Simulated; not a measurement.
# C₂H₈N₂Sn: one molecule under many settings

Aim: run C₂H₈N₂Sn under a spread of inputs, and see what each costs and gives.

Computed with an electronic-structure code, Gaussian basis. Level: the settings change from run to run.

**1. The molecule**

The geometry comes from an earlier relaxation with PBE0-D4 in a triple-zeta def2 set; it is a stationary point, not always the lowest conformer. Sn takes a core potential in def2 sets; no spin-orbit term is included.

SMILES `C[N](C)[Sn][NH2]`, 13 atoms, charge 0, spin multiplicity 1.

Atoms are counted from 1 here; the program's logs count them from 0.

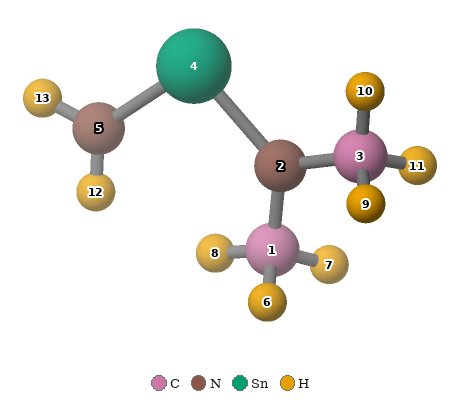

The geometry (carbon pink, nitrogen brown, tin teal, hydrogen amber); atoms are numbered from 1 in the order of the file.

**2. LC-wPBE/STO-3G**

Options: a grid of angular degree 23, finite nuclei, high accuracy, the search for lower states set to off.

Input file in.yaml:

```yaml
crystal:
  periodic: [false, false, false]
  atoms:
    - {symbol: C, position_ang: [-0.814674, -0.623025, 0.578267]}
    - {symbol: N, position_ang: [0.386373, -0.311087, -0.143100]}
    - {symbol: C, position_ang: [1.314845, -1.410106, -0.166028]}
    - {symbol: Sn, position_ang: [0.895430, 1.441644, -1.042234]}
    - {symbol: N, position_ang: [-0.730309, 2.497024, -0.464441]}
    - {symbol: H, position_ang: [-0.625179, -0.785809, 1.650731]}
    - {symbol: H, position_ang: [-1.282025, -1.541967, 0.192556]}
    - {symbol: H, position_ang: [-1.552884, 0.175031, 0.485584]}
    - {symbol: H, position_ang: [1.637609, -1.699898, 0.845835]}
    - {symbol: H, position_ang: [2.213386, -1.148783, -0.733960]}
    - {symbol: H, position_ang: [0.875775, -2.305424, -0.632050]}
    - {symbol: H, position_ang: [-1.447671, 2.219486, 0.186951]}
    - {symbol: H, position_ang: [-0.850278, 3.458012, -0.743210]}
basis:
  gaussian: {orbitals: STO-3G, final_grid: {core_spheres: 8, valence_spheres: 7, degree: 23}, nuclear_model: gaussian}
hamiltonian: {xc: {name: LC-wPBE}}
accuracy: high
scf: {lower_state_search: off}
output: {forces: true}
```

On the command line:

```sh
> dft run in.yaml --threads 4 --pin off --events-out ev --progress --plain --max-ram 11315MiB
```

Log, cut to the lines that bear on the results:

```text
Functional definition: LC-wPBE
  name "LC-wPBE"
  cite "Vydrov & Scuseria, J. Chem. Phys. 125, 234109 (2006) doi:10.1063/1.2409292"
  cite "Heyd & Scuseria, J. Chem. Phys. 120, 7274 (2004) doi:10.1063/1.1668634"
  cite "Ernzerhof & Perdew, J. Chem. Phys. 109, 3313 (1998) doi:10.1063/1.476928"
  cite "Perdew, Burke & Ernzerhof, Phys. Rev. Lett. 77, 3865 (1996) doi:10.1103/PhysRevLett.77.3865"
  parent pbe
[...]
1146 factors; integrals over basis functions are off by at most 8.4e-9 eV
386 factors; integrals over basis functions are off by at most 8.9e-10 eV
[...]
mean field -167423.43286619 eV, -6152.6976741537 hartree, gradient 4.2e-8 eV, S^2 0.000000; 0 other end points of the search recorded, 0 dependent functions left out
[...]
reference -167423.43286619 eV, -6152.6976741537 hartree; 42, 42 occupied and 13, 13 virtual orbitals, 1146 factors
Total energy: -167423.43286619 eV, -6152.6976741537 hartree
Atom 0 at    -0.814674    -0.623025     0.578267 Å, force    -0.916404    -0.546646     0.620268 eV/Å
Atom 1 at     0.386373    -0.311087    -0.143100 Å, force     0.875797     3.848103    -1.877259 eV/Å
Atom 2 at     1.314845    -1.410106    -0.166028 Å, force     0.646786    -1.042849     0.070210 eV/Å
Atom 3 at     0.895430     1.441644    -1.042234 Å, force    -2.578904    -0.337447     1.596099 eV/Å
Atom 4 at    -0.730309     2.497024    -0.464441 Å, force     3.413411    -2.538888    -1.240925 eV/Å
Atom 5 at    -0.625179    -0.785809     1.650731 Å, force    -0.066268    -0.059254     0.257949 eV/Å
Atom 6 at    -1.282025    -1.541967     0.192556 Å, force    -0.145632    -0.193152     0.010266 eV/Å
Atom 7 at    -1.552884     0.175031     0.485584 Å, force    -0.173406     0.219563     0.003439 eV/Å
Atom 8 at     1.637609    -1.699898     0.845835 Å, force     0.090041    -0.146405     0.196271 eV/Å
Atom 9 at     2.213386    -1.148783    -0.733960 Å, force     0.133070     0.080967    -0.109982 eV/Å
Atom 10 at     0.875775    -2.305424    -0.632050 Å, force    -0.029999    -0.253081    -0.051846 eV/Å
Atom 11 at    -1.447671     2.219486     0.186951 Å, force    -0.969043    -0.224081     0.771543 eV/Å
Atom 12 at    -0.850278     3.458012    -0.743210 Å, force    -0.279449     1.193172    -0.246034 eV/Å
Dipole moment:    -0.170910     0.072363     0.113648 e Å
Checks for a lower state left out: stability, starts, cluster_reference, orbital_swaps, neighbouring_geometries, increment
```

Wall time 2.3 s (4 threads of Intel Xeon Platinum 8259CL at 2.50GHz, shared host).

Largest force 4.431 eV/Å, dipole 1.05 D.

**3. B3LYP/x2c-TZVPPall**

Options: atoms shaken by 0.08 Å, a grid of angular degree 23, relativity set to scalar.

Input file in.yaml:

```yaml
crystal:
  periodic: [false, false, false]
  atoms:
    - {symbol: C, position_ang: [-0.853700, -0.718398, 0.657913]}
    - {symbol: N, position_ang: [0.255924, -0.142768, -0.185662]}
    - {symbol: C, position_ang: [1.382931, -1.321327, -0.279530]}
    - {symbol: Sn, position_ang: [0.915427, 1.386673, -1.161077]}
    - {symbol: N, position_ang: [-0.687546, 2.567390, -0.479545]}
    - {symbol: H, position_ang: [-0.560229, -0.871924, 1.551815]}
    - {symbol: H, position_ang: [-1.288211, -1.693743, 0.127102]}
    - {symbol: H, position_ang: [-1.553835, 0.214045, 0.505115]}
    - {symbol: H, position_ang: [1.602804, -1.701799, 0.883470]}
    - {symbol: H, position_ang: [2.305020, -1.183390, -0.825997]}
    - {symbol: H, position_ang: [0.956557, -2.418964, -0.731921]}
    - {symbol: H, position_ang: [-1.450099, 2.328362, 0.165554]}
    - {symbol: H, position_ang: [-0.772404, 3.371844, -0.669381]}
basis:
  gaussian: {orbitals: x2c-TZVPPall, final_grid: {core_spheres: 8, valence_spheres: 7, degree: 23}}
hamiltonian: {xc: {name: B3LYP}, pseudopotentials: {relativity: scalar}}
output: {forces: true}
```

Same command.

Log, cut to the lines that bear on the results:

```text
Functional definition: B3LYP
  name "B3LYP"
  cite "Stephens, Devlin, Chabalowski & Frisch, J. Phys. Chem. 98, 11623 (1994) doi:10.1021/j100096a001"
  cite "Becke, Phys. Rev. A 38, 3098 (1988) doi:10.1103/PhysRevA.38.3098"
  cite "Lee, Yang & Parr, Phys. Rev. B 37, 785 (1988) doi:10.1103/PhysRevB.37.785"
  cite "Vosko, Wilk & Nusair, Can. J. Phys. 58, 1200 (1980) doi:10.1139/p80-159"
[...]
1783 factors; their error is unknown
[...]
mean field -173263.56214218 eV, -6367.3184664647 hartree, gradient 4.0e-5 eV, S^2 0.000000; 0 other end points of the search recorded, 0 dependent functions left out
[...]
reference -173263.56239180 eV, -6367.3184756379 hartree; 42, 42 occupied and 254, 254 virtual orbitals, 1783 factors
Total energy: -173263.56239180 eV, -6367.3184756379 hartree
Relativity: scalar
[...]
Atom 3 at     0.915427     1.386673    -1.161077 Å, force    -0.449802     2.645208    -0.626033 eV/Å
Atom 4 at    -0.687546     2.567390    -0.479545 Å, force     1.107453   -13.953510     3.588296 eV/Å
Atom 5 at    -0.560229    -0.871924     1.551815 Å, force     1.801855    -1.098480     6.331099 eV/Å
Atom 6 at    -1.288211    -1.693743     0.127102 Å, force     0.714193     2.052117     1.249102 eV/Å
Atom 7 at    -1.553835     0.214045     0.505115 Å, force     0.345893    -2.359240     1.098025 eV/Å
Atom 8 at     1.602804    -1.701799     0.883470 Å, force    -0.173071     1.294196    -2.917898 eV/Å
Atom 9 at     2.305020    -1.183390    -0.825997 Å, force     0.088526     0.794809     0.037711 eV/Å
Atom 10 at     0.956557    -2.418964    -0.731921 Å, force     0.575353     3.087736     0.845248 eV/Å
Atom 11 at    -1.450099     2.328362     0.165554 Å, force     0.748356    -0.258160    -0.428930 eV/Å
Atom 12 at    -0.772404     3.371844    -0.669381 Å, force    -1.192111    14.151822    -3.625034 eV/Å
Dipole moment:     0.058977    -0.146121     0.065910 e Å
```

Run time: 7.5 s. Hardware: 4 threads of Intel Xeon Platinum 8259CL at 2.50GHz, shared host; peak memory 1.1 GiB.

Largest force 14.657 eV/Å, dipole 0.82 D.

**4. SPW92/x2c-TZVPPall**

Input file in.yaml:

```yaml
crystal:
  periodic: [false, false, false]
  atoms:
    - {symbol: C, position_ang: [-0.814674, -0.623025, 0.578267]}
    - {symbol: N, position_ang: [0.386373, -0.311087, -0.143100]}
    - {symbol: C, position_ang: [1.314845, -1.410106, -0.166028]}
    - {symbol: Sn, position_ang: [0.895430, 1.441644, -1.042234]}
    - {symbol: N, position_ang: [-0.730309, 2.497024, -0.464441]}
    - {symbol: H, position_ang: [-0.625179, -0.785809, 1.650731]}
    - {symbol: H, position_ang: [-1.282025, -1.541967, 0.192556]}
    - {symbol: H, position_ang: [-1.552884, 0.175031, 0.485584]}
    - {symbol: H, position_ang: [1.637609, -1.699898, 0.845835]}
    - {symbol: H, position_ang: [2.213386, -1.148783, -0.733960]}
    - {symbol: H, position_ang: [0.875775, -2.305424, -0.632050]}
    - {symbol: H, position_ang: [-1.447671, 2.219486, 0.186951]}
    - {symbol: H, position_ang: [-0.850278, 3.458012, -0.743210]}
basis:
  gaussian: {orbitals: x2c-TZVPPall}
hamiltonian: {xc: {name: SPW92}}
output: {forces: true}
```

Same command.

Log, cut to the lines that bear on the results:

```text
Functional definition: SPW92
  name "SPW92"
  cite "Dirac, Proc. Camb. Phil. Soc. 26, 376 (1930) doi:10.1017/S0305004100016108"
  cite "Slater, Phys. Rev. 81, 385 (1951) doi:10.1103/PhysRev.81.385"
  cite "Perdew & Wang, Phys. Rev. B 45, 13244 (1992) doi:10.1103/PhysRevB.45.13244"
[...]
1710 factors; their error is unknown
[...]
mean field -173056.16912176 eV, -6359.6969135401 hartree, gradient 5.4e-5 eV, S^2 0.000000; 0 other end points of the search recorded, 0 dependent functions left out
[...]
reference -173056.16916447 eV, -6359.6969151097 hartree; 42, 42 occupied and 254, 254 virtual orbitals, 1710 factors
Total energy: -173056.16916447 eV, -6359.6969151097 hartree
Relativity: scalar
Atom 0 at    -0.814674    -0.623025     0.578267 Å, force     0.546681     0.164445    -0.304296 eV/Å
[...]
Atom 3 at     0.895430     1.441644    -1.042234 Å, force    -0.049281    -0.017931     0.040968 eV/Å
Atom 4 at    -0.730309     2.497024    -0.464441 Å, force     0.420912    -0.360183    -0.176607 eV/Å
Atom 5 at    -0.625179    -0.785809     1.650731 Å, force     0.068095    -0.052583     0.274551 eV/Å
Atom 6 at    -1.282025    -1.541967     0.192556 Å, force    -0.100789    -0.255404    -0.114199 eV/Å
Atom 7 at    -1.552884     0.175031     0.485584 Å, force    -0.222669     0.300070    -0.047667 eV/Å
Atom 8 at     1.637609    -1.699898     0.845835 Å, force     0.061387    -0.068044     0.276353 eV/Å
Atom 9 at     2.213386    -1.148783    -0.733960 Å, force     0.235309     0.102372    -0.160075 eV/Å
Atom 10 at     0.875775    -2.305424    -0.632050 Å, force    -0.148599    -0.231994    -0.114090 eV/Å
Atom 11 at    -1.447671     2.219486     0.186951 Å, force    -0.342035    -0.212378     0.337862 eV/Å
Atom 12 at    -0.850278     3.458012    -0.743210 Å, force    -0.020516     0.426942    -0.156774 eV/Å
Dipole moment:    -0.105266    -0.016905     0.104078 e Å
```

Run time: 3.7 s. Hardware: 4 threads of Intel Xeon Platinum 8259CL at 2.50GHz, shared host; peak memory 0.48 GiB.

Largest force 0.647 eV/Å, dipole 0.72 D.

(Part 1 of 2 ends here.)
